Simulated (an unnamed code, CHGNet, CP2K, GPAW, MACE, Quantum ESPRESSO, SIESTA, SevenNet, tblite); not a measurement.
**Running H15W3C3S4N3 (P-1) (56 atoms) with GPAW**

Aim: run H15W3C3S4N3 (P-1) (56 atoms) in GPAW and see how near its forces come to a plane-wave reference.

Method: the method is named at each step, in GPAW 26.7.0.

## (1) The structure

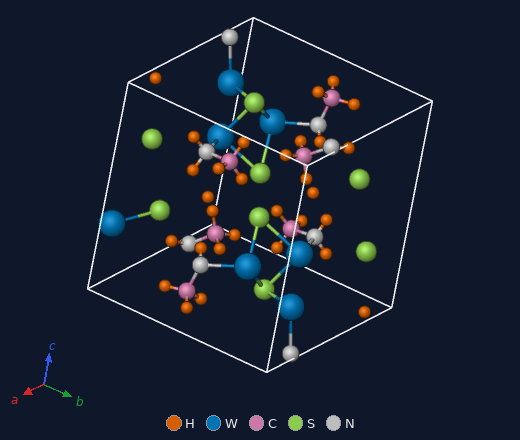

The starting structure, seen slightly off an axis (hydrogen orange, tungsten blue, carbon pink, sulfur green, nitrogen light grey). Bonds to atoms that aren't drawn are left out. Some periodic images of atoms are drawn too.

The cell holds 56 atoms: 30 H, 6 W, 6 C, 8 S and 6 N. Cell: a = 9.085 Å, b = 9.160 Å, c = 9.566 Å, α = 103.7°, β = 116.6°, γ = 106.3°. It derives from H15W3C3S4N3 (P-1), repeated 1×1×1. H15W3C3S4N3, space group P-1, structure from the Crystallography Open Database, 1 x 1 x 1 conventional cells; positions as listed; bonds to H set to neutron lengths (C-H 1.089, N-H 1.015, O-H 0.983, B-H 1.19 Å) where the listed ones are shorter. Then every atom was moved at random, 0.03 Å r.m.s. a Cartesian component (hydrogen 0.6 of that).

The yardstick, on the same geometry:

- method: Kohn-Sham DFT, PBE, SSSP efficiency 1.3.0 pseudopotentials, plane waves (Quantum ESPRESSO 7.5); sssp-pbe-1.3.0-efficiency, cutoffs 60/480 Ry, Γ point
- r.m.s. force component: 0.8734 eV/Å
- longest force: 4.54 eV/Å
- pressure: 3.567 GPa
- gap (highest filled to lowest empty level): 0.543 eV
- time: 3.2 min on 2 MPI ranks of Arm Neoverse V1, shared host
- CPU time: 6.5 min

## (2) PBE, LCAO dzp, h 0.18 Å

Method: Kohn-Sham DFT, PBE, PAW, atomic orbitals (dzp).

File run.py:

```python
import numpy as np
from ase.io import read
from gpaw import GPAW, FermiDirac

atoms = read("structure.xyz")
atoms.calc = GPAW(
    mode="lcao",
    basis="dzp",
    h=0.18,
    xc="PBE",
    kpts={"size": (1, 1, 1), "gamma": True},
    occupations=FermiDirac(0.05),
    maxiter=200,
    symmetry={"point_group": False},
    txt="gpaw.txt",
)
energy = atoms.get_potential_energy(force_consistent=True)
forces = atoms.get_forces()
print(f"energy {energy:.6f} eV")
print("forces (eV/A)")
for i, (a, f) in enumerate(zip(atoms, forces)):
    print(f"{i:4d} {a.symbol:2s} {f[0]:10.5f} {f[1]:10.5f} {f[2]:10.5f}")
print(f"Fermi level {atoms.calc.get_fermi_level():.4f} eV")
for k in range(len(atoms.calc.get_ibz_k_points())):
    for s in range(atoms.calc.get_number_of_spins()):
        e = atoms.calc.get_eigenvalues(kpt=k, spin=s)
        n = np.searchsorted(e, atoms.calc.get_fermi_level())
        print(f"k {k} spin {s} levels about the Fermi level:", np.round(e[max(n - 6, 0):n], 4).tolist(), "|", np.round(e[n:n + 6], 4).tolist())
```

File structure.xyz:

```xyz
56
Lattice="9.08470 0.00000 0.00000 -2.56559 8.79358 0.00000 -4.28655 -3.61609 7.74969" Properties=species:S:1:pos:R:3 pbc="T T T"
H -2.52087 3.11155 2.84902
H 4.75689 2.12939 4.94787
H 4.97543 2.67950 2.45820
H -2.80523 2.51350 5.28010
H -0.84162 5.19989 7.51945
H 3.03944 -0.03004 0.25434
H 3.29462 -3.18065 7.65739
H -1.06731 8.37211 0.07858
H 0.02169 5.67879 4.05185
H 2.24175 -0.50472 3.70141
H 0.09498 6.21466 2.48013
H 2.12624 -1.03517 5.22360
H 6.39902 2.28353 0.59285
H -4.13870 2.87532 7.13328
H 6.88507 4.00107 0.67864
H -4.69034 1.15780 7.08399
H 5.24469 3.62238 0.26659
H -2.99664 1.54414 7.42653
H 0.45869 4.29719 5.66549
H 1.79027 0.84487 2.06289
H -0.25346 3.01586 6.69922
H 2.49894 2.19571 1.06752
H 1.41985 3.45642 6.87599
H 0.76008 1.71682 0.83363
H -0.73050 4.00314 2.56104
H 2.92361 1.16113 5.18795
H 0.77852 3.48675 3.40614
H 1.47722 1.64360 4.31472
H 0.88997 4.12310 1.76685
H 1.35168 1.10837 6.01546
W 5.09224 5.39563 3.24960
W -2.81297 -0.17630 4.63090
W 4.36518 7.76573 2.20130
W -2.12078 -2.48219 5.62643
W 2.62297 6.37347 3.60694
W -0.40774 -1.18368 4.09587
C 6.10670 3.29450 0.85316
C -3.84871 1.81964 6.91110
C 0.46140 3.81361 6.67605
C 1.74412 1.31995 1.04737
C 0.32395 4.21403 2.68690
C 1.87610 0.99128 5.04823
S 4.69571 -0.12718 2.64164
S -2.42668 5.29183 5.13029
S 3.43431 5.60595 1.38355
S -1.13467 -0.42081 6.26531
S -2.48808 6.70897 1.87062
S 4.72568 -1.59261 5.79956
S 3.41561 4.23876 4.62587
S -1.14088 0.95338 3.10600
N 5.77046 3.39208 2.28004
N -3.47587 1.77905 5.47988
N 0.08401 4.84320 7.72567
N -2.15061 -3.24865 7.74093
N 0.46178 5.60925 3.20752
N 1.68092 -0.42302 4.58751
```

On the command line:

```console
> OMP_NUM_THREADS=1 python run.py > output.txt
```

Output:

```text
energy -310.512763 eV
forces (eV/A)
   0 H     0.71199   -0.79356    0.40109
   1 H     0.53680   -0.13241    0.26513
   2 H     1.24379    0.80452    0.04347
   3 H     0.85539    0.81599    0.02442
   4 H    -0.91667    0.44915   -0.43278
   5 H     0.78455   -0.20957    0.20394
   6 H     0.79378    1.12733   -0.32004
   7 H    -0.67817   -0.82021    0.00588
   8 H    -2.58128    0.56296    3.35012
   9 H     0.05320   -0.04794    0.42192
  10 H    -0.84857    0.75478   -0.15941
  11 H     1.12018   -1.36154    1.52905
  12 H     0.36897   -0.82039   -0.35211
  13 H    -0.07280   -0.17536    0.36753
  14 H     1.37734    0.92199   -0.51018
  15 H    -0.54273   -0.57806    0.23062
  16 H    -0.53820    0.03120   -0.30837
  17 H     2.26917   -0.84273    1.93225
  18 H    -0.00311   -0.19725    0.21721
  19 H    -0.23485    0.12292   -0.31210
  20 H    -0.86343   -1.00342    0.06750
  21 H    -0.84430   -0.87194   -0.15566
  22 H     2.38860   -0.92976    0.58934
  23 H    -0.88445    0.31267   -0.07210
[...]
48 S    -0.34277   -0.50856    0.16226
  49 S     0.20057    0.74488    0.15280
  50 N    -2.38087   -0.26930    0.37814
  51 N    -1.83732   -0.52147   -0.74501
  52 N     0.42688   -2.13895    0.32669
  53 N    -0.09243    0.64736    0.02163
  54 N     3.66870   -1.52449   -3.41221
  55 N    -0.87406    1.75289   -2.25470
Fermi level 3.8102 eV
k 0 spin 0 levels about the Fermi level: [3.1889, 3.2218, 3.2319, 3.3685, 3.4486, 3.5288] | [4.087, 4.186, 6.8426, 6.9212, 7.0624, 7.1142]
```

gpaw.txt:

```text
Input parameters:
  mode=LCAO(),
  basis={'default': 'dzp'},
  h=0.18,
  kpts=MonkhorstPack(size=(1, 1, 1), gamma=True),
  maxiter=200,
  occupations=Occupations(name='fermi-dirac', width=0.05, fixmagmom=False),
  symmetry=Symmetry(point_group=False),
  xc=XC(name='PBE')
Unit cell  # Å
| periodic |         x |         y |        z |  lengths |     angles |
|----------|-----------|-----------|----------|----------|------------|
|      yes |  9.084700 |  0.000000 | 0.000000 | 9.084700 | 103.732008 |
|      yes | -2.565590 |  8.793580 | 0.000000 | 9.160202 | 116.622024 |
|      yes | -4.286550 | -3.616090 | 7.749690 | 9.565998 | 106.264983 |
Number of symmetries: 1
Symmetry operations  # r_c * U_cc + t_c -> r_c
|   | kind |            matrix            |
|---|------|------------------------------|
| 0 |  E   |  1, 0, 0,  0, 1, 0,  0, 0, 1 |
BZ-sampling:
  Number of BZ points: 1
  Number of IBZ points: 1
  Monkhorst-Pack size: [1, 1, 1]
  Monkhorst-Pack shift: [0, 0, 0]
[... lines left out ...]
  Fermi-Dirac:
[... lines left out ...]
xc functional:
  name: PBE with 2 nearest neighbor stencil
interpolation: tri-quintic # 5. degree polynomial
convergence criteria:
- Maximum [total energy] change in last 3 cyles: 0.0005 eV / valence electron
- Maximum integral of absolute [dens]ity change: 0.0001 electrons / valence electron
- Maximum integral of absolute [eigenst]ate change: 4e-08 eV^2 / valence electron
maximum number of iterations: 200
SCF iterations
|iter     |      energy | eigst |  dens |
|---------|-------------|-------|-------|
|iter:   1| -319.860510 |      c|       |
|iter:   2| -317.864806 |      c| -0.96 |
|iter:   3| -313.900192 |      c| -0.99 |
|iter:   4| -318.108822 |      c| -1.33 |
|iter:   5| -310.861268 |      c| -1.30 |
|iter:   6| -310.592978 |      c| -1.76 |
|iter:   7| -310.571887 |      c| -1.98 |
|iter:   8| -310.516086c|      c| -2.12 |
|iter:   9| -310.517225c|      c| -2.57 |
|iter:  10| -310.510573c|      c| -2.70 |
|iter:  11| -310.509940c|      c| -3.02 |
|iter:  12| -310.509687c|      c| -3.28 |
|iter:  13| -310.509685c|      c| -3.64 |
|iter:  14| -310.509678c|      c| -4.20c|
Converged in 14 steps
Energy contributions relative to reference atoms: (reference = -2734921.791696)
Energy contributions:
  Kinetic:         383.899492
  Coulomb:        -401.705744
  Zero:              5.769420
  External:          0.000000
  Xc:             -298.469761
  Entropy:          -0.006170
  Spinorbit:         0.000000
  ----------------------------
  Free energy:    -310.512763
  Extrapolated:   -310.509678
dipole moment: (-15.907139, -13.103927, 37.000085)  # |e|*Ang
Fermi level: 3.810
Eigenvalues  # (at kpt = [0.000, 0.000, 0.000])
| band index |      eig [eV] | occ [0-2] |
|------------|---------------|-----------|
|          0 |       -69.421 |     2.000 |
|        ... |               |           |
|        100 |         3.050 |     2.000 |
|        101 |         3.115 |     2.000 |
[...]
|        115 |         7.238 |     0.000 |
|        ... |               |           |
|        133 |         9.351 |     0.000 |
Gap: 0.558 eV
Transition (v -> c):
  (s=0, k=0, n=107, [0.00, 0.00, 0.00]) -> (s=0, k=0, n=108, [0.00, 0.00, 0.00])
No difference between direct/indirect transitions
```

Banners, paths, timers and routine set-up lines are dropped from the logs unmarked, and long logs keep their key lines alone; longer cuts are marked.

Numbers from this run, and their distance from the reference:

* r.m.s. force component: 1.06 eV/Å
* r.m.s. difference of force components: 331 meV/Å
* longest difference of force vectors: 867.2 meV/Å
* force difference over r.m.s. force: 37.9 %
* slope of forces against the reference's: 1.164
* correlation of force components: 0.9596
* gap (highest filled to lowest empty level): 0.5582 eV
* gap difference: 0.0152 eV

This run lies far from the reference in forces at the same functional.

Length of the force difference by element (eV/Å):

```tsv
element	atoms	mean	most
C	6	0.38	0.52
H	30	0.57	0.85
N	6	0.77	0.87
S	8	0.50	0.63
W	6	0.54	0.59
```

Levels nearest the highest filled one (eV from it): -0.34, -0.31, -0.30, -0.16, -0.08, 0.00, 0.56, 0.66, 3.31, 3.39, 3.53, 3.59.

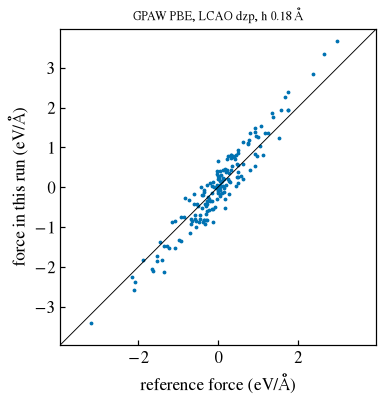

Force components against those of the reference; the line marks equality.

The surroundings of W31, one of the 6 W atoms, nearest first, numbered as they follow in the input and with coordinates relative to it.

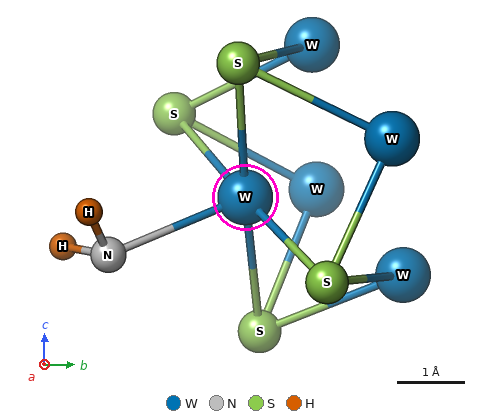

The atoms of the table, within 2.8 Å (arrows a, b, c point along x, y, z); some may hide others; the central atom is ringed.

```tsv
atom	x	y	z	distance (Å)	bonds	Fx	Fy	Fz (eV/Å)
W31	0.00	0.00	0.00	0.00	5	-0.76	-1.53	-1.48
N51	0.68	-2.00	-0.97	2.33	4	-2.38	-0.27	0.38
S47	1.50	1.31	-1.38	2.43	3	0.81	0.22	-0.80
S44	1.57	-0.10	1.88	2.45	3	0.10	0.25	0.25
S49	-1.68	-1.16	1.38	2.46	3	-0.34	-0.51	0.16
S45	-1.66	0.21	-1.87	2.51	3	-0.15	-0.17	0.12
W36	1.02	2.21	0.85	2.58	5	1.47	0.54	1.35
W34	-0.69	0.92	2.38	2.64	5	0.20	-1.33	0.40
W35	-2.47	0.98	0.36	2.68	5	-0.29	-0.47	-0.69
W33	-0.73	2.37	-1.05	2.69	5	-0.34	-0.42	-2.11
H1	1.47	-2.28	-0.40	2.75	1	0.71	-0.79	0.40
H3	-0.12	-2.72	-0.79	2.83	1	1.24	0.80	0.04
```

Atoms are counted from 1 here, from 0 in the log.

Forces lie 38 % from the reference's.

## (3) PBE, LCAO dzp, h 0.16 Å

Method: Kohn-Sham DFT, PBE, PAW, atomic orbitals (dzp).

run.py, as its differences from that of step 2:

```diff
@@ -8,3 +8,3 @@
     basis="dzp",
-    h=0.18,
+    h=0.16,
     xc="PBE",
```

structure.xyz is that of step 2.

Output:

```text
energy -312.480487 eV
forces (eV/A)
   0 H     0.72037   -0.80077    0.41087
   1 H     0.53325   -0.14101    0.26748
   2 H     1.23696    0.81013    0.03287
   3 H     0.87765    0.82225    0.02679
   4 H    -0.91877    0.43278   -0.43509
   5 H     0.79888   -0.21254    0.20954
   6 H     0.78816    1.12545   -0.32122
   7 H    -0.68246   -0.82375   -0.00120
   8 H    -2.56124    0.55731    3.36783
   9 H     0.05015   -0.04923    0.39932
  10 H    -0.83624    0.76639   -0.15422
  11 H     1.11639   -1.36518    1.53676
  12 H     0.35472   -0.82354   -0.35607
  13 H    -0.07806   -0.17534    0.37724
  14 H     1.37128    0.90931   -0.51305
  15 H    -0.55072   -0.58824    0.23499
  16 H    -0.55283    0.02779   -0.30675
  17 H     2.27539   -0.84669    1.93570
  18 H     0.00191   -0.19170    0.21679
  19 H    -0.23707    0.10990   -0.31833
  20 H    -0.87341   -1.00817    0.06235
  21 H    -0.83604   -0.87868   -0.14790
  22 H     2.39117   -0.91635    0.59895
  23 H    -0.88018    0.29691   -0.08143
[...]
48 S    -0.34021   -0.48251    0.15575
  49 S     0.23782    0.76983    0.20466
  50 N    -2.40776   -0.31527    0.29266
  51 N    -1.81202   -0.55817   -0.64121
  52 N     0.31678   -2.05397    0.29879
  53 N    -0.06088    0.60072    0.02017
  54 N     3.73023   -1.48078   -3.37788
  55 N    -0.84195    1.64259   -2.23360
Fermi level 3.8092 eV
k 0 spin 0 levels about the Fermi level: [3.1877, 3.2208, 3.2309, 3.3675, 3.4476, 3.5277] | [4.086, 4.185, 6.841, 6.9197, 7.0613, 7.1132]
```

gpaw.txt:

```text
Input parameters:
  mode=LCAO(),
  basis={'default': 'dzp'},
  h=0.16,
  kpts=MonkhorstPack(size=(1, 1, 1), gamma=True),
  maxiter=200,
  occupations=Occupations(name='fermi-dirac', width=0.05, fixmagmom=False),
  symmetry=Symmetry(point_group=False),
  xc=XC(name='PBE')
Unit cell  # Å
| periodic |         x |         y |        z |  lengths |     angles |
[... lines left out ...]
  Fermi-Dirac:
[... lines left out ...]
convergence criteria:
- Maximum [total energy] change in last 3 cyles: 0.0005 eV / valence electron
[... lines left out ...]
Converged in 14 steps
[... lines left out ...]
  Free energy:    -312.480487
  Extrapolated:   -312.477404
dipole moment: (-15.907854, -13.100469, 37.000183)  # |e|*Ang
Fermi level: 3.809
Eigenvalues  # (at kpt = [0.000, 0.000, 0.000])
| band index |      eig [eV] | occ [0-2] |
|------------|---------------|-----------|
|          0 |       -69.422 |     2.000 |
|        ... |               |           |
|        100 |         3.049 |     2.000 |
|        101 |         3.114 |     2.000 |
[...]
|        115 |         7.237 |     0.000 |
|        ... |               |           |
|        133 |         9.350 |     0.000 |
Gap: 0.558 eV
Transition (v -> c):
  (s=0, k=0, n=107, [0.00, 0.00, 0.00]) -> (s=0, k=0, n=108, [0.00, 0.00, 0.00])
No difference between direct/indirect transitions
```

Compared with the plane-wave run:

- r.m.s. force component: 1.058 eV/Å
- r.m.s. difference of force components: 329.5 meV/Å
- longest difference of force vectors: 849.3 meV/Å
- force difference over r.m.s. force: 37.73 %
- slope of forces against the reference's: 1.163
- correlation of force components: 0.9597
- gap (highest filled to lowest empty level): 0.5583 eV
- gap difference: 0.0153 eV
- energy less the same-level run's: -35.14 meV/atom
- r.m.s. force difference from the same-level run: 24.58 meV/Å

This run lies far from the reference in forces at the same functional.

Against the first run (38 %), the force difference from the reference is 38 %: the change moves forces by 25 meV/Å r.m.s., so most of the difference comes from elsewhere.

## (4) PBE, LCAO dzp, h 0.18 Å, other mixer settings

Method: Kohn-Sham DFT, PBE, PAW, atomic orbitals (dzp).

run.py, as its differences from that of step 3:

```diff
@@ -2,3 +2,3 @@
 from ase.io import read
-from gpaw import GPAW, FermiDirac
+from gpaw import GPAW, FermiDirac, Mixer
 
@@ -8,3 +8,3 @@
     basis="dzp",
-    h=0.16,
+    h=0.18,
     xc="PBE",
@@ -12,2 +12,3 @@
     occupations=FermiDirac(0.05),
+    mixer=Mixer(0.03, 7, 100),
     maxiter=200,
```

structure.xyz is that of step 3.

Output:

```text
energy -310.512763 eV
forces (eV/A)
   0 H     0.71291   -0.79445    0.40108
   1 H     0.53562   -0.13166    0.26512
   2 H     1.24256    0.80343    0.04312
   3 H     0.85614    0.81705    0.02462
   4 H    -0.91818    0.44870   -0.43390
   5 H     0.78607   -0.20943    0.20497
   6 H     0.79462    1.12793   -0.32082
   7 H    -0.67904   -0.82120    0.00663
   8 H    -2.58196    0.56218    3.35050
   9 H     0.05410   -0.04729    0.42141
  10 H    -0.84902    0.75519   -0.16085
  11 H     1.12052   -1.36152    1.52962
[...]
51 N    -1.83700   -0.52208   -0.74464
  52 N     0.42744   -2.14055    0.32711
  53 N    -0.09293    0.64743    0.02183
  54 N     3.67126   -1.52606   -3.41225
  55 N    -0.87751    1.75360   -2.25316
Fermi level 3.8107 eV
k 0 spin 0 levels about the Fermi level: [3.1893, 3.2224, 3.2324, 3.3689, 3.4491, 3.5291] | [4.0876, 4.1863, 6.8428, 6.9215, 7.0629, 7.1143]
```

gpaw.txt:

```text
Input parameters:
  mode=LCAO(),
  basis={'default': 'dzp'},
  h=0.18,
  kpts=MonkhorstPack(size=(1, 1, 1), gamma=True),
  maxiter=200,
  mixer=Pulay(name='pulay', nmaxold=7, beta=0.03, weight=100, sigma=0.015, g_ss=None),
  occupations=Occupations(name='fermi-dirac', width=0.05, fixmagmom=False),
[... lines left out ...]
  Fermi-Dirac:
[... lines left out ...]
convergence criteria:
- Maximum [total energy] change in last 3 cyles: 0.0005 eV / valence electron
[... lines left out ...]
Converged in 22 steps
[... lines left out ...]
  Free energy:    -310.512763
[... lines left out ...]
Fermi level: 3.811
[... lines left out ...]
|          0 |       -69.421 |     2.000 |
|        ... |               |           |
|        100 |         3.051 |     2.000 |
|        101 |         3.116 |     2.000 |
[...]
|        115 |         7.238 |     0.000 |
|        ... |               |           |
|        133 |         9.352 |     0.000 |
Gap: 0.558 eV
Transition (v -> c):
  (s=0, k=0, n=107, [0.00, 0.00, 0.00]) -> (s=0, k=0, n=108, [0.00, 0.00, 0.00])
No difference between direct/indirect transitions
```

Numbers from this run, and their distance from the reference:

| Item | Value |
| --- | --- |
| r.m.s. force component | 1.06 eV/Å |
| r.m.s. difference of force components | 331.5 meV/Å |
| longest difference of force vectors | 869 meV/Å |
| force difference over r.m.s. force | 37.96 % |
| slope of forces against the reference's | 1.165 |
| correlation of force components | 0.9595 |
| gap (highest filled to lowest empty level) | 0.5585 eV |
| gap difference | 0.0155 eV |
| energy less the same-level run's | 0 meV/atom |
| r.m.s. force difference from the same-level run | 2.634 meV/Å |

This run lies far from the reference in forces at the same functional.

Against the first run (38 %), the force difference from the reference is 38 % (22 SCF steps against 14): another solver or mixer reaches the same state.

(Part 1 of 2 ends here.)

[Also dropped from logs without a mark: logging warnings of Python, and SIESTA's first energy breakdown and zero terms.]

[Logs are printed without paths, hosts, clocks, repeated set-up lines and the standing remarks that a program may print on its own settings, such as how far it seeks lower states.]

[Hosts, paths, dates, database ids (printed as entryN), source tags and the programs' standing remarks are cut or masked in the printed files.]
